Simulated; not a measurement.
# PtRh (R-3m): bands and what follows from them

What do the bands of PtRh (R-3m) imply? The runs give the Fermi surface and transport coefficients.

Computed with an electronic-structure code (DFT PBE, scalar-relativistic, plane waves, PAW, unless a step's input says otherwise).

5 further runs of the same task are left out: 1 that didn't finish, 4 set aside as unsound or not needed. Runs told in other sessions of the task aren't counted.

### 1 Starting point

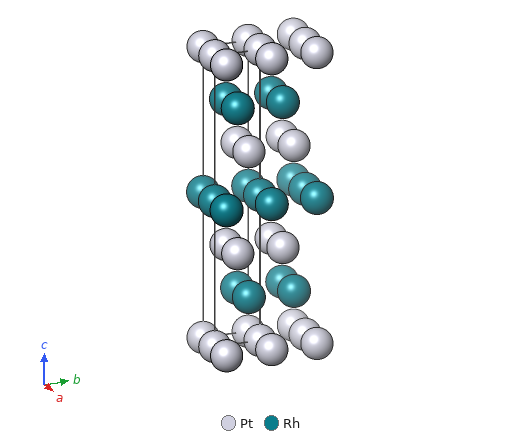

The starting structure, seen slightly off an axis (platinum light grey, rhodium blue). 2×2×1 cells are drawn. Atoms on the faces are drawn again on the opposite ones. The cell drawn here is the conventional one.

Structure file:

```cif
data_structure
_symmetry_space_group_name_H-M 'P 1'
_symmetry_Int_Tables_number 1
_cell_length_a 4.7477
_cell_length_b 4.7477
_cell_length_c 4.7477
_cell_angle_alpha 33.551
_cell_angle_beta 33.551
_cell_angle_gamma 33.551
_cell_volume 29.11
loop_
_atom_site_label
_atom_site_type_symbol
_atom_site_fract_x
_atom_site_fract_y
_atom_site_fract_z
_atom_site_occupancy
Pt1 Pt 0.00000 0.00000 0.00000 1
Rh1 Rh 0.50000 0.50000 0.50000 1
```

The cell is the database one, not relaxed. At PBE, an earlier run found 5.27 GPa for this cell of 14.557 Å³/atom (14×14×14 mesh), no gap. The cell is compressed at this level.

### 2 Bands on a fine mesh, Fermi surface

File input.yaml:

```yaml
crystal:
  lattice:
    - [1.3702611431, 0.7911206398, 4.4762416082]
    - [-1.3702611431, 0.7911206398, 4.4762416082]
    - [0.0, -1.5822412796, 4.4762416082]
  atoms:
    - { symbol: Pt, position: [0.0, 0.0, 0.0] }
    - { symbol: Rh, position: [0.5, 0.5, 0.5] }
basis:
  ecutwfc: 420
  ecutrho_ratio: 4
kpoints:
  mp_grid: { grid: [14, 14, 14] }
hamiltonian:
  xc: pbe
scf:
  occupations: { method: gaussian, width: 0.05 }
output:
  forces: true
  stress: true
  eigenvalues: true
  eigenstates:
    nscf_kmesh: { grid: [26, 26, 26] }
    de_dk: true
    e_range: [-2.5, 2.5]
  write_density: true
  write_potential: true
  elf: true
  volumetric_format: npy
```

Command:

```console
> dft run input.yaml --threads 4 --pin off --max-ram 9216MiB --backend cpu --events-out ev --progress --plain --runs-dir out
```

The program printed:

```text
Warning: RAYON_NUM_THREADS=4 ignored (pool sized by the plan → 4); use --threads N
basis.fft_grid_basis auto: the FFT boxes are laid along the combinations [[1, -1, 0], [0, 1, 0], [0, -1, 1]] of the cell's own vectors, 2.741, 4.748 and 2.741 Å long. The dense box has 20×32×20 points. Along the cell's own vectors, as sized, it would have 32×32×32, 2.56 times as many. Of the 12 symmetry operations that the crystal satisfies within crystal.symmetry.tolerance (time reversal apart; of a slab, those that keep its plane) the dense box along the cell's own vectors carries 12, and the one as laid loses 8 of those. basis.fft_grid_basis: typed keeps the cell's own vectors: state it where this run's energies or levels are differenced outside the engine with another run's, or held beside a run that keeps those vectors. Those combinations have planes normal to reciprocal vector 3, as the cell's own vectors have. Each planar average written beside output.write_density, output.write_potential has a row for each plane of the box: 20. The volumetric files lie along those combinations, not along the cell's own vectors: a cube or XSF file states them, and fields.json those of NumPy files.
Engine: dft, aarch64-unknown-linux-gnu
Pseudopotentials: kind: paw
Pseudopotential: Pt, paw, valence charge 18, recommended cutoff 420 eV (normal), Pt.paw
Pseudopotential: Rh, paw, valence charge 17, recommended cutoff 420 eV (normal), Rh.paw
Functional definition: PBE
  parameter kappa = 0.804
  parameter beta = 0.06672455060314922
  exchange = pbe_x(kappa = kappa, mu = beta*pi^2/3)
  correlation = pbe_c(beta = beta)
Crystal: 2 atoms, lattice volume = 29.115 Å³
Basis set: ecut = 420 eV, 555 PW (Γ), FFT grids on a1−a2, a2, −a2+a3, exchange–correlation on 40×64×40 points (8 copies of the dense FFT grid, shifted against one another)
Bands: 22, of which v1, the nominal top of the filled ones, is band 18 counted from 1 (17 counted from 0)
Symmetry: 12 space group operations
Space group: R-3m (ITA 166), of the structure as read, at distance tolerance 3.1e-5 Å
k-points: 288 of 2744
Non-local potential: Pt, projectors of the file, l = 0: 3, l = 1: 2, l = 2: 2, l = 3: 1
Non-local potential: Rh, projectors of the file, l = 0: 3, l = 1: 2, l = 2: 2, l = 3: 1
PAW form: soft (Blöchl's): semilocal exchange-correlation on the pseudo side does not see the compensation charge
PAW one-centre angular grid: Pt, 590 points (default); XC on 64 Gauss nodes
PAW one-centre angular grid: Rh, 590 points (default); XC on 64 Gauss nodes
Initial density: superposition of atomic densities (neutral atoms: chi_scale 0, normalization atom), corrected by the library's trained network
Initial wavefunctions: pseudopotential atomic-orbital guess
Functional: x = pbe(κ = 0.804, μ = 0.2195149727645171), c = pbe(β = 0.06672455060314922)
SCF iter   1: F=—  HF=-18925.888072 eV  |F-HF|=—  |Δ(HF+E_count)|=         —  Δρ=6.23e-3  dr2=1.55e-2  ethr=1.77e-3  ⟨swp⟩=5.3  Hψ=25679  notcnv=0
preconditioner: auto → Kerker (q_TF=auto, 2.813 Å⁻¹)  [metal: Δε(μ)=0.004 eV  Ē_g=9.304 eV  σ=0.050 eV  W_gap=0.05  n_scr=16 (ndim 8)  ℏωp=30.0 eV  f_vac=0.000  D(μ)=4.05/eV (n_scr^D=60)]
SCF iter   2: F=—  HF=-18925.889186 eV  |F-HF|=—  |Δ(HF+E_count)|=   1.11e-3  Δρ=2.95e-3  dr2=3.70e-3  ethr=4.42e-5  ⟨swp⟩=1.5  Hψ=9313  notcnv=0
SCF iter   3: F=—  HF=-18925.889258 eV  |F-HF|=—  |Δ(HF+E_count)|=   7.20e-5  Δρ=5.21e-4  dr2=1.29e-4  ethr=1.06e-5  ⟨swp⟩=1.0  Hψ=6234  notcnv=0
SCF iter   4: F=—  HF=-18925.889256 eV  |F-HF|=—  |Δ(HF+E_count)|=   1.74e-6  Δρ=1.11e-4  dr2=7.68e-6  ethr=3.69e-7  ⟨swp⟩=1.0  Hψ=6235  notcnv=0
SCF iter   5: F=—  HF=-18925.889263 eV  |F-HF|=—  |Δ(HF+E_count)|=   6.94e-6  Δρ=3.23e-5  dr2=7.16e-7  ethr=2.19e-8  ⟨swp⟩=1.6  Hψ=7456  notcnv=0
SCF iter   6: F=—  HF=-18925.889261 eV  |F-HF|=—  |Δ(HF+E_count)|=   2.02e-6  Δρ=9.77e-6  dr2=1.78e-8  ethr=2.04e-9  ⟨swp⟩=1.2  Hψ=6506  notcnv=0
SCF iter   7: F=—  HF=-18925.889261 eV  |F-HF|=—  |Δ(HF+E_count)|=   1.72e-9  Δρ=3.14e-6  dr2=1.46e-9  ethr=5.08e-11  ⟨swp⟩=2.4  Hψ=10146  notcnv=0
SCF iter   8: F=—  HF=-18925.889261 eV  |F-HF|=—  |Δ(HF+E_count)|=  1.35e-10  Δρ=1.13e-6  dr2=9.34e-11  ethr=4.18e-12  ⟨swp⟩=2.5  Hψ=10423  notcnv=0
SCF iter   9: F=-18925.889261 eV  HF=-18925.889261 eV  |F-HF|=7.28e-12  |Δ(HF+E_count)|=  7.28e-12  Δρ=1.98e-7  dr2=3.06e-12  ethr=1.00e-12  ⟨swp⟩=6.0  Hψ=26770  notcnv=0
SCF 1 converged in 9 iterations: F = -18925.889261 eV  dr2 = 3.06e-12
NSCF: frozen V_eff on 1652 k-points
SCF converged after 9 iterations
Free energy (F): -18925.889261 eV
Harris-Foulkes:  -18925.889261 eV  (|F-HF|=7.28e-12)
Internal energy: -18925.884271 eV  (E = F + TS)
E sigma→0 (E₀):  -18925.886766 eV
Entropy (-TS):   -0.004990 eV (-2.495 meV/atom)
Fermi energy:    22.683813 eV
--- Per-component energies (eV) ---
  E_band       = -222.545017
  E_kinetic    = 1211.313405
  E_local      = -3050.443682  (includes V_loc(G=0)·N_el)
  E_nonlocal   = 554.330842
  E_hartree    = 1102.021433
  E_xc         = -484.025459
  E_vxc        = -581.879907  (∫ρ·V_xc dr)
  E_paw        = -13041.023353  (= ΣΔE_a)
  E_vpaw       = -559.909621  (= ΣTr[D̂ρ^β])
  E_aug_tail   = 0.001070  (compensation charges beyond the density's cutoff)
  E_ewald      = -5218.058527
  E_smearing   = -0.004990  (= −TS)
  E_closure    = 0.000000  (closes the sum)
  Σ components = -18925.889261   (vs F -18925.889261, Δ=0.00e0)
--- Forces (eV/Å), atoms counted from 1 ---
  atom   1  Pt    -0.00000000     0.00000000    -0.00000000
  atom   2  Rh    -0.00000000     0.00000000    -0.00000000
  max |Σ_I F_I| component: 7.13e-29 eV/Å
--- Stress (GPa, compression-positive) ---
        5.955630       0.000000      -0.000000
        0.000000       5.955630       0.000000
       -0.000000       0.000000       3.885708
  P = ⅓ Tr σ = 5.2657 GPa (52.657 kbar)
--- Band table (eV; the first three rows and the last of 288) ---
  k-point 0: bands = ["-76.0872", "-55.9378", "-30.3469", "-30.0866", "-30.0866", "-23.8251", "-23.5717", "-23.5717", "13.2324", "16.1091", "18.7601", "18.7601", "19.3404", "19.5309", "19.5309", "21.3797", "21.3797", "22.7279", "22.9791", "22.9791", "29.8458", "37.2480"]
  k-point 1: bands = ["-76.0859", "-55.9349", "-30.3438", "-30.1072", "-30.0916", "-23.8228", "-23.5951", "-23.5773", "13.4272", "16.2528", "18.6497", "18.8913", "19.3749", "19.4410", "19.6080", "21.2367", "21.4128", "21.6460", "22.9165", "24.2696", "29.8356", "37.5408"]
  k-point 2: bands = ["-76.0822", "-55.9268", "-30.3352", "-30.1647", "-30.1057", "-23.8163", "-23.6604", "-23.5931", "13.9852", "16.6476", "18.3734", "19.0265", "19.2608", "19.6368", "19.8180", "20.5492", "21.0759", "21.5350", "22.7444", "25.7256", "29.8957", "38.0452"]
  k-point 287: bands = ["-76.0872", "-55.9380", "-30.3373", "-30.0865", "-30.0865", "-23.8433", "-23.5722", "-23.5722", "14.3384", "16.6341", "18.5248", "19.0248", "19.0248", "19.4007", "20.1697", "20.1697", "21.1220", "21.1220", "21.8772", "21.8772", "36.5439", "36.9212"]
--- Fermi surface from the table of eigenstates, both spin states counted (twice the sheets' area in a run without spin) ---
  How far the three rows differ hints at the mesh's error and does not bound it.
  reading                E - E_F (eV)   area (Å⁻²)  resistivity times mean free path along x, y, z (Ω·m²), under one mean free path over the surface
  by tetrahedra                0.0054       82.566  3.6841e-16  3.6841e-16  3.7403e-16
  by the states' slopes  not read: the table lacks a row of a band that the level cuts (widen output.eigenstates.e_range, raise output.eigenstates.top_band)
  on every second point        0.0003       74.390  4.1195e-16  4.1195e-16  4.0900e-16
```

It took 15 s on 4 threads of Arm Neoverse V1, shared host; peak memory 0.83 GiB.

This gives: volume 14.557 Å³/atom, pressure 5.27 GPa, no gap.

Bands that cross the Fermi level on the 26×26×26 mesh (edges cut at 2.5 eV from it):

```
spin  band  lowest (eV)  highest (eV)
both    15        -2.50          0.19
both    16        -2.50          0.37
both    17        -2.22          0.60
both    18        -1.66          0.74
both    19        -0.81          2.48
both    20        -0.81          2.50
```

Axes a, b and c in the maps are those of this run's conventional cell (a, b, c = 2.741, 2.741, 13.429 Å).

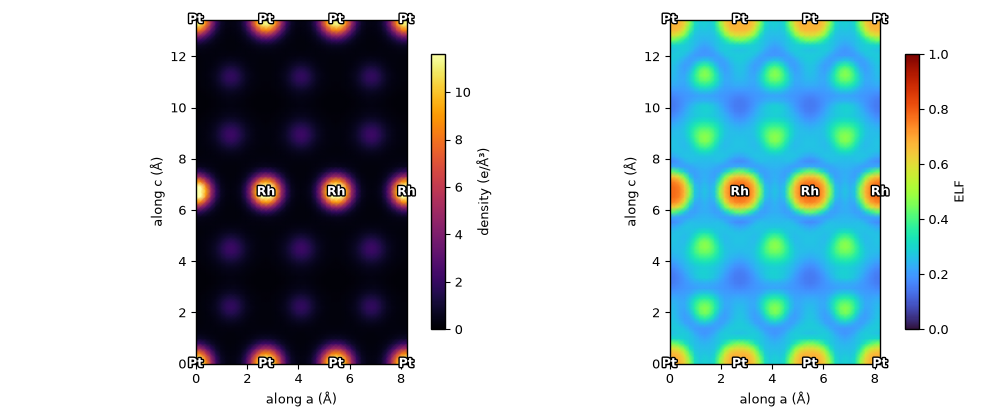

Density (left) and ELF (right) in a lattice plane of the grid's cell (edges 2.74 and 13.43 Å, at 0.000 of the third edge), which holds Pt and Rh. Only atoms in the plane are labelled; the density scale stops at 11.60 e/Å³. Both are smooth fields of the valence electrons: close to the nuclei they are not physical.

### 3 States of the whole zone by energy, transport at constant relaxation time

Changes to input.yaml since step 2:

```diff
@@ -21,9 +21,2 @@
   eigenvalues: true
-  eigenstates:
-    nscf_kmesh: { grid: [26, 26, 26] }
-    de_dk: true
-    e_range: [-2.5, 2.5]
-  write_density: true
-  write_potential: true
-  elf: true
-  volumetric_format: npy
+  states_by_energy: { minimum_broadening: 0.025 }
```

Command:

```console
> dft run input.yaml --threads 4 --pin off --max-ram 9216MiB --backend cpu --events-out ev --progress --plain --runs-dir out
```

The program printed:

```text
Warning: RAYON_NUM_THREADS=4 ignored (pool sized by the plan → 4); use --threads N
basis.fft_grid_basis auto: the FFT boxes are laid along the combinations [[1, 0, -1], [0, 1, -1], [0, 0, 1]] of the cell's own vectors, 2.741, 2.741 and 4.748 Å long. The dense box has 20×20×32 points. Along the cell's own vectors, as sized, it would have 32×32×32, 2.56 times as many. Of the 12 symmetry operations that the crystal satisfies within crystal.symmetry.tolerance (time reversal apart; of a slab, those that keep its plane) the dense box along the cell's own vectors carries 12, and the one as laid loses 8 of those. basis.fft_grid_basis: typed keeps the cell's own vectors: state it where this run's energies or levels are differenced outside the engine with another run's, or held beside a run that keeps those vectors.
Engine: dft, aarch64-unknown-linux-gnu
Pseudopotentials: kind: paw
Pseudopotential: Pt, paw, valence charge 18, recommended cutoff 420 eV (normal), Pt.paw
Pseudopotential: Rh, paw, valence charge 17, recommended cutoff 420 eV (normal), Rh.paw
Functional definition: PBE
  parameter kappa = 0.804
  parameter beta = 0.06672455060314922
  exchange = pbe_x(kappa = kappa, mu = beta*pi^2/3)
  correlation = pbe_c(beta = beta)
Crystal: 2 atoms, lattice volume = 29.115 Å³
Basis set: ecut = 420 eV, 555 PW (Γ), FFT grids on a1−a3, a2−a3, a3, exchange–correlation on 40×40×64 points (8 copies of the dense FFT grid, shifted against one another)
Bands: 22, of which v1, the nominal top of the filled ones, is band 18 counted from 1 (17 counted from 0)
Symmetry: 12 space group operations
Space group: R-3m (ITA 166), of the structure as read, at distance tolerance 3.1e-5 Å
k-points: 288 of 2744
Non-local potential: Pt, projectors of the file, l = 0: 3, l = 1: 2, l = 2: 2, l = 3: 1
Non-local potential: Rh, projectors of the file, l = 0: 3, l = 1: 2, l = 2: 2, l = 3: 1
PAW form: soft (Blöchl's): semilocal exchange-correlation on the pseudo side does not see the compensation charge
PAW one-centre angular grid: Pt, 590 points (default); XC on 64 Gauss nodes
PAW one-centre angular grid: Rh, 590 points (default); XC on 64 Gauss nodes
Initial density: superposition of atomic densities (neutral atoms: chi_scale 0, normalization atom), corrected by the library's trained network
Initial wavefunctions: pseudopotential atomic-orbital guess
Functional: x = pbe(κ = 0.804, μ = 0.2195149727645171), c = pbe(β = 0.06672455060314922)
SCF iter   1: F=—  HF=-18925.888065 eV  |F-HF|=—  |Δ(HF+E_count)|=         —  Δρ=6.23e-3  dr2=1.55e-2  ethr=1.77e-3  ⟨swp⟩=5.3  Hψ=25651  notcnv=0
preconditioner: auto → Kerker (q_TF=auto, 2.813 Å⁻¹)  [metal: Δε(μ)=0.004 eV  Ē_g=9.304 eV  σ=0.050 eV  W_gap=0.05  n_scr=16 (ndim 8)  ℏωp=30.0 eV  f_vac=0.000  D(μ)=4.05/eV (n_scr^D=60)]
SCF iter   2: F=—  HF=-18925.889184 eV  |F-HF|=—  |Δ(HF+E_count)|=   1.12e-3  Δρ=2.95e-3  dr2=3.70e-3  ethr=4.42e-5  ⟨swp⟩=1.5  Hψ=9341  notcnv=0
SCF iter   3: F=—  HF=-18925.889258 eV  |F-HF|=—  |Δ(HF+E_count)|=   7.40e-5  Δρ=5.21e-4  dr2=1.29e-4  ethr=1.06e-5  ⟨swp⟩=1.0  Hψ=6234  notcnv=0
SCF iter   4: F=—  HF=-18925.889257 eV  |F-HF|=—  |Δ(HF+E_count)|=   1.52e-6  Δρ=1.11e-4  dr2=7.70e-6  ethr=3.70e-7  ⟨swp⟩=1.0  Hψ=6234  notcnv=0
SCF iter   5: F=—  HF=-18925.889261 eV  |F-HF|=—  |Δ(HF+E_count)|=   4.33e-6  Δρ=3.23e-5  dr2=7.17e-7  ethr=2.20e-8  ⟨swp⟩=1.6  Hψ=7400  notcnv=0
SCF iter   6: F=-18925.889261 eV  HF=-18925.889261 eV  |F-HF|=5.42e-9  |Δ(HF+E_count)|=   7.42e-8  Δρ=9.93e-6  dr2=1.85e-8  ethr=2.86e-10  ⟨swp⟩=5.2  Hψ=22445  notcnv=0
SCF 1 converged in 6 iterations: F = -18925.889261 eV  dr2 = 1.85e-8
NSCF: frozen V_eff on 8 k-points
SCF converged after 6 iterations
Free energy (F): -18925.889261 eV
Harris-Foulkes:  -18925.889261 eV  (|F-HF|=5.42e-9)
Internal energy: -18925.884271 eV  (E = F + TS)
E sigma→0 (E₀):  -18925.886766 eV
Entropy (-TS):   -0.004990 eV (-2.495 meV/atom)
Fermi energy:    22.683821 eV
--- Per-component energies (eV) ---
  E_band       = -222.544671
  E_kinetic    = 1211.313266
  E_local      = -3050.442619  (includes V_loc(G=0)·N_el)
  E_nonlocal   = 554.330437
  E_hartree    = 1102.020724
  E_xc         = -484.025467
  E_vxc        = -581.879920  (∫ρ·V_xc dr)
  E_paw        = -13041.023155  (= ΣΔE_a)
  E_vpaw       = -559.909428  (= ΣTr[D̂ρ^β])
  E_aug_tail   = 0.001070  (compensation charges beyond the density's cutoff)
  E_ewald      = -5218.058527
  E_smearing   = -0.004990  (= −TS)
  E_closure    = -0.000000  (closes the sum)
  Σ components = -18925.889261   (vs F -18925.889261, Δ=0.00e0)
--- Forces (eV/Å), atoms counted from 1 ---
  atom   1  Pt    -0.00000000     0.00000000    -0.00000000
  atom   2  Rh    -0.00000000     0.00000000     0.00000000
  max |Σ_I F_I| component: 7.45e-29 eV/Å
--- Stress (GPa, compression-positive) ---
        5.955444       0.000000      -0.000000
        0.000000       5.955444       0.000000
       -0.000000       0.000000       3.885819
  P = ⅓ Tr σ = 5.2656 GPa (52.656 kbar)
--- Band table (eV; the first three rows and the last of 288) ---
  k-point 0: bands = ["-76.0872", "-55.9378", "-30.3469", "-30.0866", "-30.0866", "-23.8251", "-23.5717", "-23.5717", "13.2324", "16.1090", "18.7601", "18.7601", "19.3404", "19.5309", "19.5309", "21.3797", "21.3797", "22.7279", "22.9791", "22.9791", "29.8459", "37.2480"]
  k-point 1: bands = ["-76.0859", "-55.9349", "-30.3438", "-30.1072", "-30.0916", "-23.8228", "-23.5951", "-23.5773", "13.4272", "16.2528", "18.6498", "18.8913", "19.3749", "19.4410", "19.6080", "21.2367", "21.4128", "21.6460", "22.9166", "24.2696", "29.8356", "37.5408"]
  k-point 2: bands = ["-76.0822", "-55.9268", "-30.3352", "-30.1647", "-30.1057", "-23.8163", "-23.6603", "-23.5930", "13.9853", "16.6475", "18.3735", "19.0265", "19.2608", "19.6368", "19.8180", "20.5492", "21.0759", "21.5350", "22.7444", "25.7256", "29.8957", "38.0452"]
  k-point 287: bands = ["-76.0871", "-55.9380", "-30.3373", "-30.0865", "-30.0865", "-23.8433", "-23.5721", "-23.5721", "14.3384", "16.6340", "18.5248", "19.0249", "19.0249", "19.4007", "20.1697", "20.1697", "21.1220", "21.1220", "21.8772", "21.8772", "36.5439", "36.9212"]
```

It took 8 min on 4 threads of Arm Neoverse V1, shared host; peak memory 1.7 GiB.

In short: volume 14.557 Å³/atom, pressure 5.27 GPa, metallic.

A script then sums the file of states by energy over Fermi windows, for rigid-band transport at a constant relaxation time τ. Negative carriers are holes, and the chemical potential counts from the run's Fermi level:

| T (K) | electrons added (10¹⁹ cm⁻³) | chemical potential (eV) | σ/τ xx (10²⁰/Ω m s) | Seebeck xx (μV/K) | Seebeck zz (μV/K) | Lorenz xx (10⁻⁸ V²/K²) |
| --- | --- | --- | --- | --- | --- | --- |
| 300 | 0 | 0.006 | 14.4 | 3 | 3 | 2.43 |
| 300 | 1 | 0.006 | 14.4 | 3 | 3 | 2.43 |
| 300 | -1 | 0.005 | 14.4 | 3 | 3 | 2.43 |
| 300 | 10 | 0.006 | 14.4 | 3 | 3 | 2.43 |
| 300 | -10 | 0.005 | 14.4 | 3 | 3 | 2.43 |
| 300 | 100 | 0.014 | 14.4 | 3 | 3 | 2.43 |
| 300 | -100 | -0.003 | 14.5 | 3 | 2 | 2.43 |
| 600 | 0 | 0.002 | 14.4 | 6 | 6 | 2.43 |
| 600 | 1 | 0.002 | 14.4 | 6 | 6 | 2.43 |
| 600 | -1 | 0.002 | 14.4 | 6 | 6 | 2.43 |
| 600 | 10 | 0.003 | 14.4 | 6 | 6 | 2.43 |
| 600 | -10 | 0.001 | 14.4 | 6 | 6 | 2.43 |
| 600 | 100 | 0.010 | 14.4 | 6 | 6 | 2.43 |
| 600 | -100 | -0.007 | 14.5 | 6 | 6 | 2.43 |
| 900 | 0 | -0.003 | 14.4 | 9 | 9 | 2.42 |
| 900 | 1 | -0.003 | 14.4 | 9 | 9 | 2.42 |
| 900 | -1 | -0.003 | 14.4 | 9 | 9 | 2.42 |
| 900 | 10 | -0.002 | 14.4 | 9 | 9 | 2.42 |
| 900 | -10 | -0.003 | 14.4 | 9 | 9 | 2.42 |
| 900 | 100 | 0.006 | 14.4 | 9 | 9 | 2.42 |
| 900 | -100 | -0.011 | 14.5 | 9 | 8 | 2.42 |

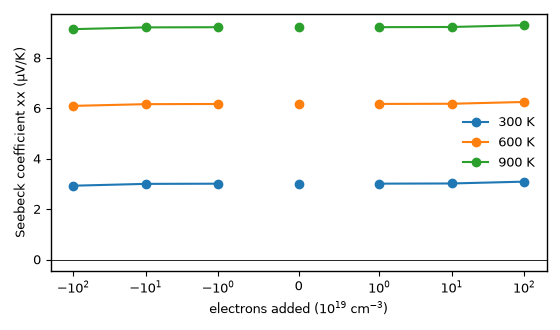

Seebeck coefficient against doping.

### 4 Outcome

```
                               quantity                                                value
       Fermi-surface area, spins summed                                            82.57 Å⁻²
resistivity × mean free path, xx and zz                              0.37, 0.37 × 10⁻¹⁵ Ω m²
                  largest S²σ/τ along x  at 900 K with 100 × 10¹⁹ cm⁻³ electrons, S = 9 μV/K
```

In words: On the fine mesh the Fermi surface has sheets from 6 bands. Among the cases computed, S²σ/τ along x is largest at 900 K for electron doping of 100 × 10¹⁹ cm⁻³. That is the edge of the range tried, not a located peak. Spin–orbit coupling is left out, though the cell holds Pt; in elements this heavy it can shift levels and gaps by tenths of an eV.
